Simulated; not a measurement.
# Computing U for Cu and Gd in GdCuN2

Wanted: U for Cu and Gd in GdCuN2 without fitting to experiment.

Main program and level: unnamed code; functionals named at each step; plane waves, U on orthogonalised atomic orbitals unless named otherwise, collinear spin, no spin–orbit coupling.

## Step 1: Starting point

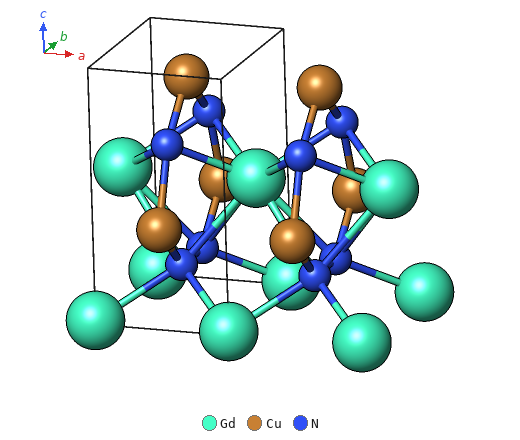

Start, viewed slightly off an axis; gadolinium teal, copper orange, nitrogen blue. 2×1×1 cells are drawn. This picture shows the conventional cell, with its axes. Some periodic images of atoms are drawn too.

This cell was built for the study (invented: TbFeC2 (Amm2) with Cu for Fe, Gd for Tb, N for C), not taken from an experiment; the compound need not form in this structure.

The cell was relaxed beforehand under PBEsol with U = 7.2 eV on Cu d and U = 7.2 eV on Gd f, ortho-atomic projectors, from parallel moments.

## Step 2: Choosing the state

The response depends on the magnetic state, so a state is chosen first, with a typed U.

3 starts were run under PBE with U = 6.12 eV on Cu d and U = 6.12 eV on Gd f, ortho-atomic projectors; the lowest per atom is taken, and its run is shown. Energies are taken at zero occupation width.

input.yaml

```yaml
crystal:
  lattice:
    - [3.490164926, 0.0, 0.0]
    - [0.0, 4.331811532, 6.57164917]
    - [0.0, 0.0, 6.57164917]
  atoms:
    - { symbol: Gd, position: [0.0, 0.0, 0.015696682], spin: 7.0 }
    - { symbol: Gd, position: [0.0, 0.5, 0.015696682], spin: -7.0 }
    - { symbol: Cu, position: [0.5, 0.0, 0.390245717], spin: 1.0 }
    - { symbol: Cu, position: [0.5, 0.5, 0.390245717], spin: -1.0 }
    - { symbol: "N", position: [0.5, 0.8336244525, 0.855904303] }
    - { symbol: "N", position: [0.5, 0.3336244525, 0.855904303] }
    - { symbol: "N", position: [0.5, 0.1663755475, 0.523153208] }
    - { symbol: "N", position: [0.5, 0.6663755475, 0.523153208] }
magnetization:
  spin_polarized: true
kpoints:
  mp_grid: { grid: [7, 7, 7] }
hamiltonian:
  xc: pbe
  hubbard:
    sites:
      - { species: Cu, l: d, u_eff: 6.12 }
      - { species: Gd, l: f, u_eff: 6.12 }
    projectors: ortho-atomic
scf:
  occupations: { method: fermi_dirac, width: 0.05 }
output:
  eigenvalues: true
  write_density: true
  write_potential: true
  elf: true
  volumetric_format: npy
```

On the command line:

```sh
$ dft run input.yaml --threads 4 --pin off --max-ram 8192MiB --backend cpu --events-out ev --progress --plain --runs-dir out
```

Numbers of over 12 decimals in the logs are rounded to 6 here.

What it wrote:

```text
Engine: dft, aarch64-unknown-linux-gnu
Pseudopotentials: kind: paw
Pseudopotential: Gd, paw, valence charge 18, recommended cutoff 420 eV (normal), Gd.paw
Pseudopotential: Cu, paw, valence charge 19, recommended cutoff 420 eV (normal), Cu.paw
Pseudopotential: N, paw, valence charge 5, recommended cutoff 420 eV (normal), N.paw
Functional definition: PBE
  parameter kappa = 0.804
  parameter beta = 0.066725
  exchange = pbe_x(kappa = kappa, mu = beta*pi^2/3)
  correlation = pbe_c(beta = beta)
Crystal: 8 atoms, lattice volume = 99.355 Å³
Basis set: ecut = 420 eV, 1929 PW (Γ)
Bands: 66, of which v1, the nominal top of the filled ones, is band 47 counted from 1 (46 counted from 0)
Symmetry: 4 space group operations
Space group: Pmm2 (ITA 25), of the structure as read, at distance tolerance 4.6e-5 Å
Magnetic group: BNS 25.64 (UNI 162), of the structure as read, at distance tolerance 4.6e-5 Å
k-points: 64 of 343 (time reversal used)
Non-local potential: Gd, projectors of the file, l = 0: 3, l = 1: 2, l = 2: 2, l = 3: 3
Non-local potential: Cu, projectors of the file, l = 0: 3, l = 1: 2, l = 2: 3, l = 3: 1
Non-local potential: N, projectors of the file, l = 0: 2, l = 1: 2, l = 2: 1
PAW form: soft (Blöchl's): semilocal exchange-correlation on the pseudo side does not see the compensation charge
PAW one-centre angular grid: Gd, 590 points (default); XC on 64 Gauss nodes
PAW one-centre angular grid: Cu, 590 points (default); XC on 64 Gauss nodes
PAW one-centre angular grid: N, 110 points (default); XC on 64 Gauss nodes
[...]
Spin contamination: 7.0713 ħ² per cell (⟨S²⟩ above its minimum at these occupations)
Per-site moments (μB) at R_I (Å): [(6.964987, 1.046719), (-6.964987, 1.046719), (-0.00620333, 0.807117), (0.00620333, 0.807117), (0.014304, 0.594584), (-0.014304, 0.594584), (0.014304, 0.594584), (-0.014304, 0.594584)]
Free energy (F): -33448.651758 eV
Harris-Foulkes:  -33448.651758 eV  (|F-HF|=2.74e-8)
Internal energy: -33448.633712 eV  (E = F + TS)
E sigma→0 (E₀):  -33448.642735 eV
Entropy (-TS):   -0.018047 eV (-2.256 meV/atom)
Fermi energy:    15.694050 eV
--- Per-component energies (eV) ---
  E_band       = -690.953243
  E_kinetic    = 1935.507608
  E_local      = -13862.492564  (includes V_loc(G=0)·N_el)
  E_nonlocal   = 1553.672744
  E_hartree    = 6018.253442
  E_xc         = -888.742516
  E_vxc        = -1046.269720  (∫ρ·V_xc dr)
  E_hubbard    = 1.986865  (on-site DFT+U / exact-exchange correction)
  E_vhub       = -98.651793  (the Hubbard potential's part of the band-sum identity)
  E_paw        = -16743.677990  (= ΣΔE_a)
  E_vpaw       = -1209.237743  (= ΣTr[D̂ρ^β])
  E_aug_tail   = 0.001001  (compensation charges beyond the density's cutoff)
  E_ewald      = -11463.142302
  E_smearing   = -0.018047  (= −TS)
  E_closure    = -0.000000  (closes the sum)
  Σ components = -33448.651758   (vs F -33448.651758, Δ=0.00e0)
--- Band table (eV; the first three rows and the last of 128) ---
  k-point 0 ↑: bands = [... 43 lower, 13.5350, 15.0562, 15.0752, 15.0870, 16.1197, 16.3944, 17.1166, 18.1972, ... 15 higher]
  k-point 1 ↑: bands = [... 43 lower, 13.4692, 14.8658, 15.1394, 15.4873, 15.6952, 16.5296, 17.1294, 18.1363, ... 15 higher]
  k-point 2 ↑: bands = [... 43 lower, 13.4728, 14.6096, 14.7449, 15.1512, 16.2927, 16.8692, 17.3383, 18.1809, ... 15 higher]
  k-point 63 ↓: bands = [... 43 lower, 14.0377, 14.4715, 14.5878, 15.0612, 15.1629, 15.5648, 18.3920, 18.4498, ... 15 higher]
Occupation matrices written to <dir>
[key lines of the parts left out:]
SCF converged after 14 iterations
Magnetization: 0.0000 μB (47.0000 up, 47.0000 down)
```

Elapsed: 24 s, on 4 threads of Arm Neoverse V2, shared host; peak memory 0.94 GiB.

In the SCF lines HF is the Harris–Foulkes energy and dr2 the Hartree energy of the density residual, in eV; the loop may stop once dr2 is under the threshold and the program's other checks hold. Hψ counts applications of the Hamiltonian.

```csv
start,atoms,final state,energy (meV an atom)
parallel ++,4,ferromagnetic,0.4
"compensated q=(0,1/2,1/2) +−+−",8,antiferromagnetic,0.0
"compensated q=(1/2,0,1/2) +−+−",8,antiferromagnetic,1.0
```

Spin moment in the sphere by atom:

```csv
atom,spin moment in the sphere (μB)
Gd1,6.96
Gd2,-6.96
Cu3,-0.01
Cu4,0.01
N5,0.01
N6,-0.01
N7,0.01
N8,-0.01
```

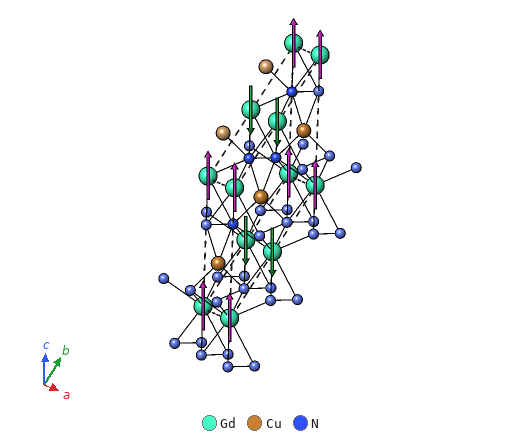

Spin moment in the sphere as arrows, the longest 6.96 μB. Up and down stand for the sign. Arrows give size and sign along the axis of quantisation, drawn up and down the page. The two directions have two colours. Some periodic images of atoms are drawn too.

Spin density of the compensated q=(0,1/2,1/2) +−+− start:

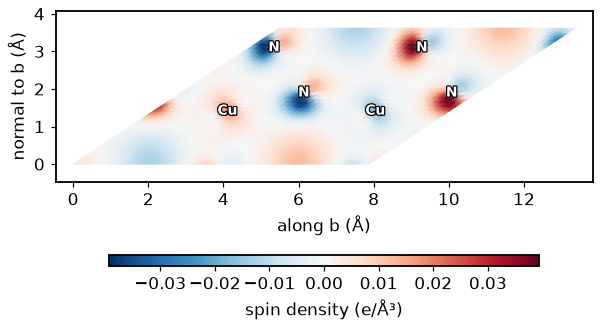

Spin density in the bc plane at fractional x = 0.500, with atoms of Cu and N within 0.2 Å of it. The map starts off the cell's origin, so that atoms lie inside it.

## Step 3: PBE

A run without U, to see what the plain functional makes of this start.

input.yaml

```yaml
crystal:
  lattice:
    - [3.490164926, 0.0, 0.0]
    - [0.0, 4.331811532, 6.57164917]
    - [0.0, 0.0, 6.57164917]
  atoms:
    - { symbol: Gd, position: [0.0, 0.0, 0.015696682], spin: 7.7 }
    - { symbol: Gd, position: [0.0, 0.5, 0.015696682], spin: -7.7 }
    - { symbol: Cu, position: [0.5, 0.0, 0.390245717] }
    - { symbol: Cu, position: [0.5, 0.5, 0.390245717] }
    - { symbol: "N", position: [0.5, 0.8336244525, 0.855904303] }
    - { symbol: "N", position: [0.5, 0.3336244525, 0.855904303] }
    - { symbol: "N", position: [0.5, 0.1663755475, 0.523153208] }
    - { symbol: "N", position: [0.5, 0.6663755475, 0.523153208] }
magnetization:
  spin_polarized: true
kpoints:
  mp_grid: { grid: [8, 8, 8] }
hamiltonian:
  xc: pbe
scf:
  occupations: { method: fermi_dirac, width: 0.05 }
output:
  eigenvalues: true
```

What it wrote:

```text
[...]
Crystal: 8 atoms, lattice volume = 99.355 Å³
Basis set: ecut = 420 eV, 1929 PW (Γ)
Bands: 66, of which v1, the nominal top of the filled ones, is band 47 counted from 1 (46 counted from 0)
Symmetry: 4 space group operations
[...]
k-points: 125 of 512 (time reversal used)
[...]
Starting moments: Σ|m| = 15.4 μB on 2 of 8 sites
[...]
SCF iter   1: F=—  HF=-33461.048962 eV  |F-HF|=—  |Δ(HF+E_count)|=         —  Δρ=1.94e-1 (↑1.94e-1 ↓1.94e-1)  dr2=1.29e2  dr2_m=6.33e-2  M=0.000 μB ∫|m|=14.262 μB  β_m=0.30  ethr=3.10e-3  ⟨swp⟩=5.4  Hψ=26042  notcnv=0  defer=480
[...]
SCF iter  16: F=-33451.392982 eV  HF=-33451.392982 eV  |F-HF|=1.10e-8  |Δ(HF+E_count)|=   2.70e-8  Δρ=2.06e-6 (↑2.06e-6 ↓2.06e-6)  dr2=1.60e-8  dr2_m=4.87e-10  M=0.000 μB ∫|m|=14.009 μB  ethr=1.06e-10  ⟨swp⟩=9.6  Hψ=27506  notcnv=0
SCF 1 converged in 16 iterations: F = -33451.392982 eV  dr2 = 1.60e-8
[...]
SCF converged after 16 iterations
Magnetization: 0.0000 μB (47.0000 up, 47.0000 down)
Absolute magnetization: 14.0130 μB (∫|ρ↑−ρ↓|, with the PAW one-centre terms)
[...]
Per-site moments (μB) at R_I (Å): [(6.782936, 1.046719), (-6.782936, 1.046719), (-0.010904, 0.807117), (0.010904, 0.807117), (0.00786506, 0.594584), (-0.00786506, 0.594584), (0.00786506, 0.594584), (-0.00786506, 0.594584)]
Free energy (F): -33451.392982 eV
[...]
Internal energy: -33451.371861 eV  (E = F + TS)
E sigma→0 (E₀):  -33451.382421 eV
Entropy (-TS):   -0.021121 eV (-2.640 meV/atom)
Fermi energy:    15.783855 eV
[...]
--- Band table (eV; the first three rows and the last of 250) ---
  k-point 0 ↑: bands = [... 43 lower, 13.6022, 14.9540, 15.2811, 15.3661, 16.1970, 16.3409, 16.5261, 16.5567, ... 15 higher]
  k-point 1 ↑: bands = [... 43 lower, 13.7759, 14.9899, 15.1420, 15.6305, 15.9027, 16.4033, 16.5241, 16.5843, ... 15 higher]
  k-point 2 ↑: bands = [... 43 lower, 13.9781, 14.8579, 15.1562, 15.1950, 16.2484, 16.4276, 16.5170, 16.5719, ... 15 higher]
  k-point 124 ↓: bands = [... 43 lower, 14.4937, 14.6889, 14.7865, 15.0445, 15.0571, 15.3703, 16.4066, 16.6004, ... 15 higher]
```

Elapsed: 44 s, on 4 threads; peak memory 1.2 GiB.

Numbers from this step:

- magnetization: 0 μB
- final state: antiferromagnetic
- largest moment: 6.783 μB

## Step 4: PBE, one cell

The cheapest recipe shifts the site in the one cell.

input.yaml, as its differences from that of step 3:

```diff
@@ -17,5 +17,10 @@
 kpoints:
-  mp_grid: { grid: [8, 8, 8] }
+  mp_grid: { grid: [5, 5, 5] }
 hamiltonian:
   xc: pbe
+  hubbard:
+    sites:
+      - { species: Cu, l: d, u_eff: linear-response }
+      - { species: Gd, l: f, u_eff: linear-response }
+    projectors: ortho-atomic
 scf:
```

What it wrote:

```text
[...]
davidson cushion auto → off  (block headroom 19 ≥ Hubbard manifold empty extent 7; pin scf.eigensolver.cushion to override)
LR-U cycle 1: input U_eff = [0.000, 0.000, 0.000, 0.000] eV
Crystal: 8 atoms, lattice volume = 99.355 Å³
Basis set: ecut = 420 eV, 1929 PW (Γ)
Bands: 66, of which v1, the nominal top of the filled ones, is band 47 counted from 1 (46 counted from 0)
Symmetry: 4 space group operations
[...]
k-points: 27 of 125 (time reversal used)
[...]
Starting moments: Σ|m| = 15.4 μB on 2 of 8 sites
[...]
SCF iter   1: F=—  HF=-33488.997267 eV  |F-HF|=—  |Δ(HF+E_count)|=         —  Δρ=7.07e-1 (↑7.07e-1 ↓7.07e-1)  dr2=1.76e3  dr2_m=6.31e1  M=0.000 μB ∫|m|=1.748 μB  β_m=0.30  ethr=1.00e-1  ⟨swp⟩=4.4  Hψ=4519  notcnv=0
[...]
SCF iter   9: F=—  HF=-33443.332005 eV  |F-HF|=—  |Δ(HF+E_count)|=    7.03e0  Δρ=3.95e-2 (↑3.95e-2 ↓3.95e-2)  dr2=6.18e0  dr2_m=1.50e-3  M=0.000 μB ∫|m|=14.150 μB  β_m=0.30  ethr=1.01e-2  ⟨swp⟩=3.0  Hψ=3667  notcnv=0
[...]
spin-set hold released at iteration 9 (site moments contracting): the magnetisation degrees of freedom join the quasi-Newton model from the next iteration; the mixer history was flushed
iter 10 solved again at ethr=3.85e-4 eV; its pass at ethr=6.57e-3 eV (dr2=3.62e-1 eV) is discarded
[...]
SCF iter  27: F=-33451.398795 eV  HF=-33451.398795 eV  |F-HF|=0.00e0  |Δ(HF+E_count)|=    0.00e0  Δρ=3.75e-8 (↑3.75e-8 ↓3.75e-8)  dr2=4.76e-12  dr2_m=1.95e-13  M=0.000 μB ∫|m|=13.992 μB  ethr=2.50e-12 (applied; sched 1.00e-12)  ⟨swp⟩=2.0  Hψ=3074  notcnv=0
SCF 1 converged in 27 iterations: F = -33451.398795 eV  dr2 = 4.76e-12
[...]
Starting moments: Σ|m| = 15.4 μB on 2 of 8 sites; this step starts from the density that it was given
[...]
the translation (0, 0.5, 0) carries every atom to within crystal.symmetry.tolerance of an atom of its element with the starting moment reversed, but both spin channels are solved: the Hamiltonian holds a term that the translation does not carry onto itself
[...]
SCF 2 converged in 16 iterations: F = -33451.308561 eV  dr2 = 6.70e-13
[...]
SCF 3 converged in 14 iterations: F = -33451.489046 eV  dr2 = 9.65e-12
[...]
SCF 4 converged in 15 iterations: F = -33451.279007 eV  dr2 = 3.30e-12
[...]
SCF 5 converged in 15 iterations: F = -33451.518591 eV  dr2 = 3.41e-12
LR-U cycle 1: largest |computed − input| of the U and V asked for = 9.4884 eV
LR-U result after 1 cycle(s), on one cell, whose images are shifted too, at d_alpha = 0.0125 eV:
  orbit [0]: n₀ = 7.2194, χ₀ = -0.2474 eV⁻¹, χ = -0.1155 eV⁻¹, U = 4.586 eV, projected Ū = 4.586 eV over the magnetic orbit of site 0 (written back: yes)
[...]
Projection onto the magnetic group — largest deviation of an averaged readout from the mean over its partners: max |U − Ū| = 0.0e0 eV
Signs of the perturbation — the screened responses to the two lie 0.17 % off their mean on orbit [0]
[...]
SCF 6 converged in 15 iterations: F = -33447.954965 eV  dr2 = 1.99e-8
SCF converged after 15 iterations
Magnetization: 0.0000 μB (47.0000 up, 47.0000 down)
Absolute magnetization: 14.4345 μB (∫|ρ↑−ρ↓|, with the PAW one-centre terms)
[...]
Per-site moments (μB) at R_I (Å): [(6.947242, 1.046719), (-6.947242, 1.046719), (-0.00532411, 0.807117), (0.00532411, 0.807117), (0.013167, 0.594584), (-0.013167, 0.594584), (0.013167, 0.594584), (-0.013167, 0.594584)]
Free energy (F): -33447.954965 eV
[...]
Internal energy: -33447.938555 eV  (E = F + TS)
E sigma→0 (E₀):  -33447.946760 eV
Entropy (-TS):   -0.016410 eV (-2.051 meV/atom)
Fermi energy:    15.624792 eV
[...]
--- Band table (eV; the first three rows and the last of 54) ---
  k-point 0 ↑: bands = [... 43 lower, 13.5219, 14.9458, 14.9658, 15.0429, 16.0159, 16.3123, 17.0029, 17.8045, ... 15 higher]
  k-point 1 ↑: bands = [... 43 lower, 13.3004, 14.6944, 15.1016, 15.1078, 15.7875, 16.5710, 17.0759, 17.7660, ... 15 higher]
  k-point 2 ↑: bands = [... 43 lower, 13.2355, 13.5616, 14.8370, 15.0203, 16.4273, 17.0134, 17.6171, 17.7070, ... 15 higher]
  k-point 26 ↓: bands = [... 43 lower, 13.7155, 14.3933, 14.5243, 15.0768, 15.2479, 15.6772, 17.6979, 17.7886, ... 15 higher]
Occupation matrices written to <dir>
```

Wall time 1.7 min (4 threads); peak memory 0.74 GiB; 6.8 min of CPU time.

Bare and screened response, and U:

```csv
site,electrons,χ₀ (1/eV),χ (1/eV),U (eV)
Gd1,7.219,-0.2474,-0.1154,4.59
Gd2,7.219,-0.2474,-0.1154,4.59
Cu3,9.583,-0.1479,-0.06129,9.49
Cu4,9.583,-0.1479,-0.06129,9.49
```

For Gd1 the on-site elements alone give 1/χ₀ − 1/χ = 4.62 eV, the inverses of the full matrices 4.50 eV, and the program reports 4.59 eV, after an interpolation towards a dense mesh that it makes on unshifted meshes and on single cells of several shells. The state, moments and gap printed next belong to the closing SCF at this U.

Read from the output:

```
magnetization  : 0 μB
final state    : antiferromagnetic
largest moment : 6.947 μB
```

U on Cu is 9.49 eV. All images of the site are shifted together here, so the value is not converged.

## Step 5: PBE, q-mesh 2×2×2

A mesh of wavevectors stands for a supercell in which the shifted site is farther from its images.

input.yaml, as its differences from that of step 4:

```diff
@@ -17,3 +17,3 @@
 kpoints:
-  mp_grid: { grid: [5, 5, 5] }
+  mp_grid: { grid: [6, 4, 8] }
 hamiltonian:
@@ -25,2 +25,3 @@
     projectors: ortho-atomic
+    lr: { qmesh: [2, 2, 2] }
 scf:
```

What it wrote:

```text
Engine: dft, aarch64-unknown-linux-gnu
Pseudopotentials: kind: paw
Pseudopotential: Gd, paw, valence charge 18, recommended cutoff 420 eV (normal), Gd.paw
Pseudopotential: Cu, paw, valence charge 19, recommended cutoff 420 eV (normal), Cu.paw
Pseudopotential: N, paw, valence charge 5, recommended cutoff 420 eV (normal), N.paw
Functional definition: PBE
  parameter kappa = 0.804
  parameter beta = 0.066725
  exchange = pbe_x(kappa = kappa, mu = beta*pi^2/3)
  correlation = pbe_c(beta = beta)
davidson cushion auto → off  (block headroom 19 ≥ Hubbard manifold empty extent 7; pin scf.eigensolver.cushion to override)
LR-U cycle 1: input U_eff = [0.000, 0.000, 0.000, 0.000] eV
Crystal: 8 atoms, lattice volume = 99.355 Å³
Basis set: ecut = 420 eV, 1929 PW (Γ)
Bands: 66, of which v1, the nominal top of the filled ones, is band 47 counted from 1 (46 counted from 0)
Symmetry: 4 space group operations
Space group: Pmm2 (ITA 25), of the structure as read, at distance tolerance 4.6e-5 Å
Magnetic group: BNS 25.64 (UNI 162), of the structure as read, at distance tolerance 4.6e-5 Å
k-points: 52 of 192 (time reversal used)
Non-local potential: Gd, projectors of the file, l = 0: 3, l = 1: 2, l = 2: 2, l = 3: 3
Non-local potential: Cu, projectors of the file, l = 0: 3, l = 1: 2, l = 2: 3, l = 3: 1
Non-local potential: N, projectors of the file, l = 0: 2, l = 1: 2, l = 2: 1
PAW form: soft (Blöchl's): semilocal exchange-correlation on the pseudo side does not see the compensation charge
PAW one-centre angular grid: Gd, 590 points (default); XC on 64 Gauss nodes
PAW one-centre angular grid: Cu, 590 points (default); XC on 64 Gauss nodes
PAW one-centre angular grid: N, 110 points (default); XC on 64 Gauss nodes
[...]
SCF iter  26: F=—  HF=-33451.394463 eV  |F-HF|=—  |Δ(HF+E_count)|=  2.91e-11  Δρ=3.69e-7 (↑3.69e-7 ↓3.69e-7)  dr2=4.30e-10  dr2_m=1.12e-12  M=0.000 μB ∫|m|=14.003 μB  β_m=0.92  ethr=2.71e-12 (applied; sched 2.29e-12)  ⟨swp⟩=3.1  Hψ=6307  notcnv=0
SCF iter  27: F=—  HF=-33451.394463 eV  |F-HF|=—  |Δ(HF+E_count)|=  2.18e-11  Δρ=7.45e-8 (↑7.45e-8 ↓7.45e-8)  dr2=2.20e-11  dr2_m=1.46e-12  M=0.000 μB ∫|m|=14.003 μB  β_m=0.86  ethr=2.50e-12 (applied; sched 1.00e-12)  ⟨swp⟩=2.0  Hψ=5918  notcnv=0
SCF iter  28: F=-33451.394463 eV  HF=-33451.394463 eV  |F-HF|=7.28e-12  |Δ(HF+E_count)|=  7.28e-12  Δρ=2.55e-8 (↑2.55e-8 ↓2.55e-8)  dr2=2.52e-12  dr2_m=3.72e-14  M=0.000 μB ∫|m|=14.003 μB  ethr=2.50e-12 (applied; sched 1.00e-12)  ⟨swp⟩=2.0  Hψ=5918  notcnv=0
SCF 1 converged in 28 iterations: F = -33451.394463 eV  dr2 = 2.52e-12
[...]
LR-U reference ψ shed before the perturbed-orbit SCFs — 0.20 GiB of wavefunction and exchange-operator storage released
NSCF: frozen V_eff on 52 k-points
NSCF: frozen V_eff on 52 k-points
DFPT response loops at q = (0, 0, 0) (fractional): preconditioner auto → Kerker (q_TF=auto, 2.703 Å⁻¹) (partly filled bands, converged f_vac=0.005); β = 1.00, the filter's whole step (`scf.mixing.beta` (0.30) is not read by the response loops under this deck's `scf.mixing.preconditioner`; to damp them name `kerker` or `kerker_dos`, under which they read `scf.mixing.beta`, and type it under 1.00, their step now; both keys bind the ground state too); Broyden in place of MSR1
NSCF: frozen V_eff on 104 k-points
DFPT response loops at q = (0, 0, -0.5) (fractional): mixed as the last ones told, above
NSCF: frozen V_eff on 104 k-points
DFPT response loops at q = (0, -0.5, 0) (fractional): mixed as the last ones told, above
NSCF: frozen V_eff on 104 k-points
DFPT response loops at q = (0, -0.5, -0.5) (fractional): mixed as the last ones told, above
NSCF: frozen V_eff on 104 k-points
DFPT response loops at q = (-0.5, 0, 0) (fractional): mixed as the last ones told, above
NSCF: frozen V_eff on 104 k-points
DFPT response loops at q = (-0.5, 0, -0.5) (fractional): mixed as the last ones told, above
```

Run time: 11 min. Hardware: 4 threads; peak memory 1.8 GiB.

The run was stopped unfinished when the time set aside for it ran out, so what it printed is not taken as a result.

(Continued in part 2 of 2.)

[Logs and program files are shortened in this print: banners, set-up blocks, solver, clock and traceback lines can be left out without a mark of their own.]

[Logs are printed without paths, hosts, clocks, repeated set-up lines and the standing remarks that a program may print on its own settings, such as how far it seeks lower states.]

[Hosts, paths, dates, database ids (printed as entryN), source tags and the programs' standing remarks are cut or masked in the printed files.]

[Where a cell is said to come from a database of computed structures, the database is the Materials Project.]
